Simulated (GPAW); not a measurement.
# Core-hole calculation of the Cl K edge in CdCl2 (R-3m), part 2 of 3

What does one-electron theory with a core hole give for the Cl K edge of CdCl2 (R-3m)?

GPAW 26.7.0; X-ray absorption from dipole matrix elements to empty bands, plane-wave PAW LDA.

So far. Step 2 (Ground state of the crystal): The mesh shows a gap of 3.07 eV, so the hole is first treated in a charged cell, without the excited electron. Step 3 (Spectrum without a core hole, Cl atom 2): Main maxima below 24 eV (height): 1.6 eV (2.70), 6.5 eV (2.17) and 17.4 eV (1.24). A K edge sees empty p states on the absorber.

The database entry behind the starting cell has ideal inner coordinates that were not refined, so it need not match the best structure at ambient conditions.

## Step 5: Spectrum with FCH, Cl atom 2

The holes are 6.2 Å apart. In GPAW the data set carries the hole's charge, so charge=0 means a charged cell and charge=-1 a neutral one. The excited electron is left out and a uniform background balances the charge. After the field has converged, empty bands are computed with the density fixed and the dipole matrix elements are summed.

xas.py

```python
import numpy as np
from ase import Atoms
from ase.parallel import parprint, paropen
from gpaw import GPAW, PW, FermiDirac, Mixer, MixerDif, setup_paths
from gpaw.test import gen
setup_paths.insert(0, '.')
gen('Cl', name='fch1s', xcname='LDA', corehole=(1, 0, 1), write_xml=True)
from gpaw.mpi import world
world.barrier()

atoms = Atoms('Cd3Cl6',
    cell=[[0, 2.22279854, -5.82],
     [5.775, 3.3341978, 0],
     [5.775, -3.3341978, 0]],
    scaled_positions=[[0, 0, 0],
     [0, 0.33333333, 0.33333333],
     [0, 0.66666667, 0.66666667],
     [0.75, 0.75, 0.25],
     [0.75, 0.08333333, 0.58333333],
     [0.75, 0.41666667, 0.91666667],
     [0.25, 0.25, 0.75],
     [0.25, 0.58333333, 0.08333333],
     [0.25, 0.91666667, 0.41666667]],
    pbc=True)
atoms.calc = calc = GPAW(legacy_gpaw=True, mode=PW(430, force_complex_dtype=True), xc='LDA', setups={3: 'fch1s'},
    kpts={'size': (3, 3, 3), 'gamma': True}, occupations=FermiDirac(0.02),
    charge=0, mixer=Mixer(0.1, 5, 50), maxiter=150,
    convergence={'density': 0.0001, 'eigenstates': 1e-6}, txt='scf.txt')
energy = atoms.get_potential_energy() + calc.get_reference_energy()
ef = calc.get_fermi_level()
out = dict(energy=energy, fermi=ef, forces=atoms.get_forces().tolist())
parprint(f'all-electron energy {energy:.4f} eV, Fermi level {ef:.4f} eV')
ev = np.array([[calc.get_eigenvalues(k, s) for k in range(len(calc.get_ibz_k_points()))] for s in range(calc.get_number_of_spins())])
out['homo'], out['lumo'], out['counts'] = ev[ev < ef].max(), ev[ev > ef].min(), sorted(set((ev < ef).sum((0, 2)).tolist()))
out['filled'] = (ev[:, 0] < ef).sum(1).tolist()

from ase.units import Ha
from gpaw.xas import dipole_matrix_elements
nb = int(calc.get_number_of_electrons() / 2) + 136
top, nb = nb, nb + 8 + nb // 12
nscf = calc.fixed_density(kpts={'size': (3, 4, 4), 'gamma': True}, nbands=nb,
    convergence={'bands': top, 'eigenstates': 5e-3}, maxiter=60, txt='nscf.txt')
cell = atoms.cell.array
ops = [cell.T @ U.T @ np.linalg.inv(cell.T) for U in nscf.wfs.kd.symmetry.op_scc]
filled = [39]  # bands filled in the ground state, by spin
E = np.arange(-6, 34, 0.1)
fwhm = np.interp(E, [4, 25], [0.9, 3.5])
Y, X, zero, highest = 0, 0, 1e9, 1e9
for spin in range(nscf.get_number_of_spins()):
    wfs = nscf.wfs
    mine = wfs.bd.get_slice()  # this rank's bands
    A = dipole_matrix_elements(wfs.setups[3])
    eps = np.zeros((wfs.kd.nibzkpts, nb))
    d = np.zeros((3, A.shape[1], wfs.kd.nibzkpts, nb), complex)
    for kpt in wfs.kpt_u:
        if kpt.s == spin and 3 in kpt.P_ani:
            eps[kpt.k, mine] = kpt.eps_n * Ha
            d[:, :, kpt.k, mine] = (kpt.weight * wfs.nspins / 2) ** 0.5 * np.inner(A, kpt.P_ani[3])
    world.sum(eps)
    world.sum(d)
    T = np.einsum('amkn,bmkn->abkn', d, d.conj()).real
    T = sum(np.einsum('ai,ijkn,bj->abkn', R, T, R) for R in ops) / len(ops)
    empty = np.ones_like(eps, bool) & (np.arange(nb) >= filled[spin])
    zero, highest = min(zero, eps[empty].min()), min(highest, eps[:, top - 1].min())
    lines = [(eps, T, empty)] if spin == 0 else lines + [(eps, T, empty)]
for eps, T, empty in lines:
    f = np.einsum('aakn->akn', T).reshape(3, -1)
    x = eps.ravel() - zero
    w = np.interp(x, E, fwhm) / 2.35482
    g = np.exp(-0.5 * ((E[:, None] - x) / w) ** 2) / (w * (2 * np.pi) ** 0.5)
    Y = Y + (f * empty.ravel()) @ g.T
    X = X + (f * ~empty.ravel()) @ g.T
out.update(E=E.round(2).tolist(), xas=Y.tolist(), xes=X.tolist(), zero=zero, valid=highest - zero, nk=len(eps), nb=nb)
for i in range(0, len(E), 10):
    parprint(f'{E[i]:7.2f}', *(f'{v:10.3e}' for v in Y[:, i]))
import json
with paropen('out.json', 'w') as f:
    json.dump(out, f)
```

Launch:

```
$ OMP_NUM_THREADS=1 mpirun -n 4 gpaw python xas.py
```

Numbers of over 12 decimals in the logs are rounded to 6 here.

Log:

```text
Input parameters:
  convergence: {density: 0.0001,
                eigenstates: 1e-06}
  kpts: {gamma: True,
         size: (3, 3, 3)}
  maxiter: 150
  mixer: {backend: pulay,
          beta: 0.1,
          method: separate,
          nmaxold: 5,
          weight: 50}
  mode: {ecut: 430.0,
         force_complex_dtype: True,
         name: pw}
  occupations: {fixmagmom: False,
                name: fermi-dirac,
                width: 0.02}
  setups: {3: fch1s}

Initialize ...

[... PAW data sets ...]

Reference energy: -528386.608784  # eV

Spin-paired calculation

[... convergence settings ...]
Symmetries present (total): 2
  [... symmetry matrices ...]

27 k-points: 3 x 3 x 3 Monkhorst-Pack grid
10 k-points in the irreducible part of the Brillouin zone
       k-points in crystal coordinates                weights
   0:     0.00000000    0.00000000    0.00000000          1/27
   1:     0.00000000    0.33333333   -0.33333333          2/27
   2:     0.00000000    0.33333333    0.00000000          4/27
   3:     0.00000000    0.33333333    0.33333333          2/27
   4:     0.33333333   -0.33333333    0.33333333          2/27
   5:     0.33333333    0.00000000    0.00000000          2/27
   6:     0.33333333    0.00000000    0.33333333          4/27
   7:     0.33333333    0.33333333   -0.33333333          2/27
   8:     0.33333333    0.33333333    0.00000000          4/27
   9:     0.33333333    0.33333333    0.33333333          4/27

Wave functions: Plane wave expansion
  Cutoff energy: 430.000 eV
  Number of coefficients (min, max): 4521, 4561
  Pulay-stress correction: 0.000000 eV/Ang^3 (de/decut=0.000000)
  Using FFTW library
  Wavefunction extrapolation:
    Improved wavefunction reuse through dual PAW basis

Occupation numbers: Fermi-Dirac:
  width: 0.0200  # eV

Eigensolver
   Davidson(niter=2)

Densities:
  Coarse grid: 30*32*32 grid
  Fine grid: 60*64*64 grid
  Total Charge: 1.000000

Density mixing:
  Method: separate
  Backend: pulay
  Linear mixing parameter: 0.1
  old densities: 5
  Width of damping distribution: 1.1
  Damping of long wavelength oscillations: 50

[... Hamiltonian set-up ...]
Number of atoms: 9
Number of atomic orbitals: 51
Number of bands in calculation: 51
Number of valence electrons: 78
Bands to converge: occupied

... initialized

Initializing position-dependent things.

Density initialized from atomic densities
Creating initial wave functions:
  51 bands from LCAO basis set

        Cd       CdCl      Cdl

                     Cl
                        Cl

                 Cl        Cl

Atomic positions and initial magnetic moments

Positions:
   0 Cd     0.000000    0.000000    0.000000    ( 0.0000,  0.0000,  0.0000)
   1 Cd     3.850000   -0.000000    0.000000    ( 0.0000,  0.0000,  0.0000)
   2 Cd     7.700000   -0.000000    0.000000    ( 0.0000,  0.0000,  0.0000)
   3 Cl     5.775000    3.334198   -4.365000    ( 0.0000,  0.0000,  0.0000)
   4 Cl     3.850000    0.000000   -4.365000    ( 0.0000,  0.0000,  0.0000)
   5 Cl     7.700000    0.000000   -4.365000    ( 0.0000,  0.0000,  0.0000)
   6 Cl     5.775000   -1.111399   -1.455000    ( 0.0000,  0.0000,  0.0000)
   7 Cl     3.850000    2.222799   -1.455000    ( 0.0000,  0.0000,  0.0000)
   8 Cl     7.700000    2.222799   -1.455000    ( 0.0000,  0.0000,  0.0000)

Unit cell:
           periodic     x           y           z      points  spacing
  1. axis:    yes    0.000000    2.222799   -5.820000    30     0.1940
  2. axis:    yes    5.775000    3.334198    0.000000    32     0.1713
  3. axis:    yes    5.775000   -3.334198    0.000000    32     0.1713

  Lengths:   6.230027   6.668396   6.668396
  Angles:   60.000000 100.276228  79.723772

Effective grid spacing dv^(1/3) = 0.1940

iter:   1   -45.532972
iter:   2   -44.480778   -1.44  -1.24
iter:   3   -42.756944   -1.11  -1.31
iter:   4   -42.708135   -2.35  -1.56
iter:   5   -42.715141   -1.98  -1.61
iter:   6   -42.599402   -2.55  -2.00
iter:   7   -42.594782   -3.00  -2.27
iter:   8   -42.589268c  -4.00  -2.71
iter:   9   -42.587742c  -4.12  -2.83
iter:  10   -42.587578c  -4.74  -3.09
iter:  11   -42.587574c  -5.93  -3.51
iter:  12   -42.587563c  -5.97  -3.62
iter:  13   -42.587565c  -6.03c -3.88
iter:  14   -42.587557c  -6.71c -4.02c

Converged after 14 iterations.

Dipole moment: (-0.000000, 0.731356, -0.568219) |e|*Ang

Energy contributions relative to reference atoms: (reference = -528386.608784)

Kinetic:        +29.509783
Potential:      -42.886921
External:        +0.000000
XC:             -29.571444
Entropy (-ST):   -0.000000
Local:           +0.361025
SIC:             +0.000000
--------------------------
Free energy:    -42.587557
Extrapolated:   -42.587557

Showing only first 2 kpts
 Kpt  Band  Eigenvalues  Occupancy
  0    37      1.06426    2.00000
  0    38      1.10679    2.00000
  0    39      4.02069    0.00000
  0    40      5.85181    0.00000

  1    37      1.10847    2.00000
  1    38      1.21249    2.00000
  1    39      5.39150    0.00000
[...]
Fermi level: 2.71982

Gap: 2.693 eV
Transition (v -> c):
  (s=0, k=4, n=38, [0.33, -0.33, 0.33]) -> (s=0, k=0, n=39, [0.00, 0.00, 0.00])
Direct/indirect transitions are different
Direct gap: 2.914 eV
Transition at: (s=0, k=0, n=38, [0.00, 0.00, 0.00])

Forces in eV/Ang:
  0 Cd    0.00000    1.13757   -0.84993
  1 Cd   -0.98778   -0.56905   -0.89738
  2 Cd    0.98778   -0.56905   -0.89738
  3 Cl    0.00000   -0.00597    1.24641
  4 Cl   -0.01224    0.00177   -0.47335
  5 Cl    0.01224    0.00177   -0.47335
  6 Cl    0.00000    0.32395    0.77942
  7 Cl    0.30753   -0.16034    0.77291
  8 Cl   -0.30753   -0.16034    0.77291
Scalar-relativistic atomic LDA calculation for Cl (Chlorine, Z=17)
Core hole in 1s state (1s occupation: 1.0)
450 radial gridpoints.
|------------------------------------------------|
|------------------------------------------------|
[... the atom generator's iteration count ...]

Energy contributions:
-------------------------
Kinetic:     +356.732518
XC:           -22.239746
Potential:   -690.338691
-------------------------
Total:       -355.845919

state      eigenvalue         ekin         rmax
-----------------------------------------------
1s^1.0 :  -107.726002   141.772241        0.059
2s^2.0 :   -10.972790    23.767707        0.349
2p^6.0 :    -8.968435    23.615349        0.282
3s^2.0 :    -1.303438     4.240034        1.185
3p^5.0 :    -0.820961     3.450540        1.257
-----------------------------------------------
(units: Bohr and Hartree)

Generating PAW setup
Kinetic energy of the core from tauc = 331.998599
Cutoffs:
rc(s)=1.500
rc(p)=1.500
rc(d)=1.500
rc(vbar)=1.350
rc(comp)=1.500
rc(nct)=1.500

Kinetic energy of the core states: 330.999752
Charge: 1.0
Core electrons: 9.0
Valence electrons: 7.0
Pseudo-core charge: 0.090694
Shape function alpha=4.444
Pseudo-electron charge 7.494753
state    eigenvalue         norm
--------------------------------
3s(2) :    -1.303438     1.198160
*s    :    -0.303438
3p(5) :    -0.820961     1.001548
*p    :     0.179039
*d    :     0.000000
--------------------------------

Diagonalizing with gridspacing h=0.050

state   all-electron     PAW
-------------------------------
3s:      -1.303438    -1.304343
3p:      -0.820961    -0.822054
*d:                   -0.151956
*f:                   -0.015229
-------------------------------
all-electron energy -528429.1963 eV, Fermi level 2.7198 eV
[...]
31.00  1.832e-06  1.836e-06  2.208e-06
  32.00  1.762e-06  1.759e-06  2.153e-06
  33.00  1.756e-06  1.750e-06  1.997e-06
```

Elapsed: 60 s, on 4 MPI ranks of Intel Xeon Platinum 8488C (Sapphire Rapids), shared host; peak memory 0.36 GiB; 4 min of CPU time.

The Cl K spectrum, Cl atom 2, full core hole (charged cell) (energy from the lowest empty level; intensity scaled to a mean of 1 over the first 20 eV; polarised curves are means over the symmetry-equivalent atoms):

| E (eV) | isotropic | ε ⊥ c | ε ∥ c |
| --- | --- | --- | --- |
| -2.0 | 0.00 | 0.00 | 0.00 |
| -0.5 | 0.00 | 0.00 | 0.01 |
| 1.0 | 1.19 | 1.14 | 1.27 |
| 2.5 | 0.20 | 0.26 | 0.07 |
| 4.0 | 0.64 | 0.50 | 0.91 |
| 5.5 | 1.80 | 2.23 | 0.95 |
| 7.0 | 1.71 | 1.44 | 2.25 |
| 8.5 | 0.67 | 0.51 | 0.98 |
| 10.0 | 0.50 | 0.46 | 0.57 |
| 11.5 | 0.59 | 0.54 | 0.68 |
| 13.0 | 0.63 | 0.65 | 0.60 |
| 14.5 | 0.91 | 1.00 | 0.74 |
| 16.0 | 1.33 | 1.43 | 1.13 |
| 17.5 | 1.44 | 1.42 | 1.48 |
| 19.0 | 1.18 | 1.11 | 1.33 |
| 20.5 | 1.03 | 1.03 | 1.03 |
| 22.0 | 1.03 | 1.00 | 1.08 |
| 23.5 | 1.03 | 1.00 | 1.10 |
| 25.0 | 1.09 | 1.14 | 1.00 |
| 26.5 | 1.25 | 1.35 | 1.06 |
| 28.0 | 1.35 | 1.43 | 1.18 |
| 29.5 | 1.28 | 1.29 | 1.27 |
| 31.0 | 1.20 | 1.12 | 1.35 |

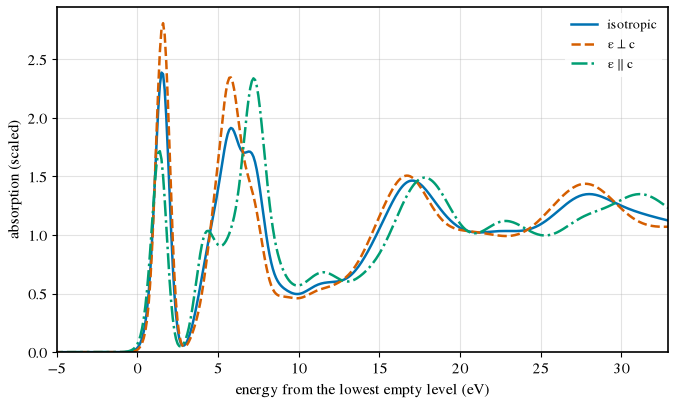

The Cl K edge, Cl atom 2, full core hole (charged cell): main maxima at 1.5, 5.8 and 17.0 eV.

Main maxima below 24 eV (height): 1.5 eV (2.39), 5.8 eV (1.91) and 17.0 eV (1.46). 

The hole costs E(hole) − E(ground) = 2821.32 eV, and the lowest empty level of the hole cell on the spectrum's mesh lies at 4.02 eV, which puts the zero at 2825.34 eV. One term is added: -17.80 eV, since the hole is spin-paired here and a spin-polarised one costs that much less in the free atom (computed apart). The photon energy is then 2807.54 eV. The functional and the charged cell's background leave an error in such absolute values: in the free atom LDA prices this hole 9.7 eV below PBE (computed apart), and PBE is itself good to a few eV.

## Step 6: Spectrum with HCH, Cl atom 2

The holes are 6.2 Å apart. The data set carries half a charge, which charge=0 leaves uncompensated but for the background. Half a hole is Slater's transition state, a compromise that weakens the attraction. After the field has converged, empty bands are computed with the density fixed and the dipole matrix elements are summed.

Changed against the first core-hole run: core hole from full to half.

Changes to xas.py since step 5:

```diff
@@ -6,3 +6,3 @@
 setup_paths.insert(0, '.')
-gen('Cl', name='fch1s', xcname='LDA', corehole=(1, 0, 1), write_xml=True)
+gen('Cl', name='hch1s', xcname='LDA', corehole=(1, 0, 0.5), write_xml=True)
 from gpaw.mpi import world
@@ -24,3 +24,3 @@
     pbc=True)
-atoms.calc = calc = GPAW(legacy_gpaw=True, mode=PW(430, force_complex_dtype=True), xc='LDA', setups={3: 'fch1s'},
+atoms.calc = calc = GPAW(legacy_gpaw=True, mode=PW(430, force_complex_dtype=True), xc='LDA', setups={3: 'hch1s'},
     kpts={'size': (3, 3, 3), 'gamma': True}, occupations=FermiDirac(0.02),
```

Log:

```text
Input parameters:
  convergence: {density: 0.0001,
                eigenstates: 1e-06}
  kpts: {gamma: True,
         size: (3, 3, 3)}
  maxiter: 150
  mixer: {backend: pulay,
          beta: 0.1,
          method: separate,
          nmaxold: 5,
          weight: 50}
  mode: {ecut: 430.0,
         force_complex_dtype: True,
         name: pw}
  occupations: {fixmagmom: False,
                name: fermi-dirac,
[...]
*p    :     0.446985
*d    :     0.000000
--------------------------------

Diagonalizing with gridspacing h=0.050

state   all-electron     PAW
-------------------------------
3s:      -1.016569    -1.017370
3p:      -0.553015    -0.553825
*d:                   -0.016623
*f:                    0.032295
-------------------------------
all-electron energy -529862.3177 eV, Fermi level 2.6260 eV
[...]
32.00  1.990e-06  1.983e-06  2.393e-06
  33.00  1.948e-06  1.948e-06  2.253e-06
[key lines of the parts left out:]
Converged after 15 iterations.
Dipole moment: (-0.000000, 0.318761, -0.265817) |e|*Ang
Free energy:    -33.895940
Fermi level: 2.62602
```

Elapsed: 60 s, on 4 MPI ranks; peak memory 0.36 GiB; 4 min of CPU time.

| E (eV) | first run | this run |
| --- | --- | --- |
| -2.0 | 0.00 | 0.00 |
| -1.0 | 0.00 | 0.00 |
| 0.0 | 0.04 | 0.04 |
| 1.0 | 1.19 | 1.26 |
| 2.0 | 1.36 | 1.47 |
| 3.0 | 0.07 | 0.10 |
| 4.0 | 0.64 | 0.69 |
| 5.0 | 1.39 | 1.31 |
| 6.0 | 1.88 | 2.02 |
| 7.0 | 1.71 | 1.82 |
| 8.0 | 0.99 | 1.10 |
| 9.0 | 0.56 | 0.63 |
| 10.0 | 0.50 | 0.52 |
| 11.0 | 0.56 | 0.59 |
| 12.0 | 0.60 | 0.60 |
| 13.0 | 0.63 | 0.59 |
| 14.0 | 0.79 | 0.72 |
| 15.0 | 1.05 | 0.93 |
| 16.0 | 1.33 | 1.18 |
| 17.0 | 1.46 | 1.33 |
| 18.0 | 1.37 | 1.28 |
| 19.0 | 1.18 | 1.14 |
| 20.0 | 1.06 | 1.03 |
| 21.0 | 1.02 | 0.98 |
| 22.0 | 1.03 | 0.98 |
| 23.0 | 1.03 | 0.97 |
| 24.0 | 1.04 | 0.96 |
| 25.0 | 1.09 | 1.00 |
| 26.0 | 1.20 | 1.08 |
| 27.0 | 1.31 | 1.19 |
| 28.0 | 1.35 | 1.27 |
| 29.0 | 1.31 | 1.28 |
| 30.0 | 1.25 | 1.24 |
| 31.0 | 1.20 | 1.19 |
| 32.0 | 1.16 | 1.14 |

Against the first run the r.m.s. difference is 7 %. The highest intensity below 16 eV goes from 1.5 eV (2.39) to 1.5 eV (2.55).

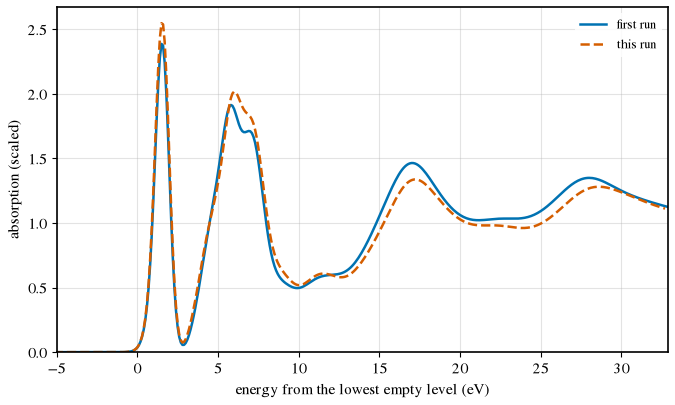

The effect of the change (core hole from full to half).

(Continued in part 3 of 3.)

[Banner, clock and machine lines of the logs are left out without a mark of their own.]

[Logs are printed without paths, hosts, clocks, repeated set-up lines and the standing remarks that a program may print on its own settings, such as how far it seeks lower states.]

[Hosts, paths, dates, database ids (printed as entryN), source tags and the programs' standing remarks are cut or masked in the printed files.]

[Lists of maxima count a maximum above −3 eV only where it reaches 4 % of the highest in the window and stands out from its surroundings by 2 % of it (1.5 % where it reaches 55 %); shoulders and weaker maxima are passed over, and of the rest the first, up to two pre-edge ones and the few strongest are named.]
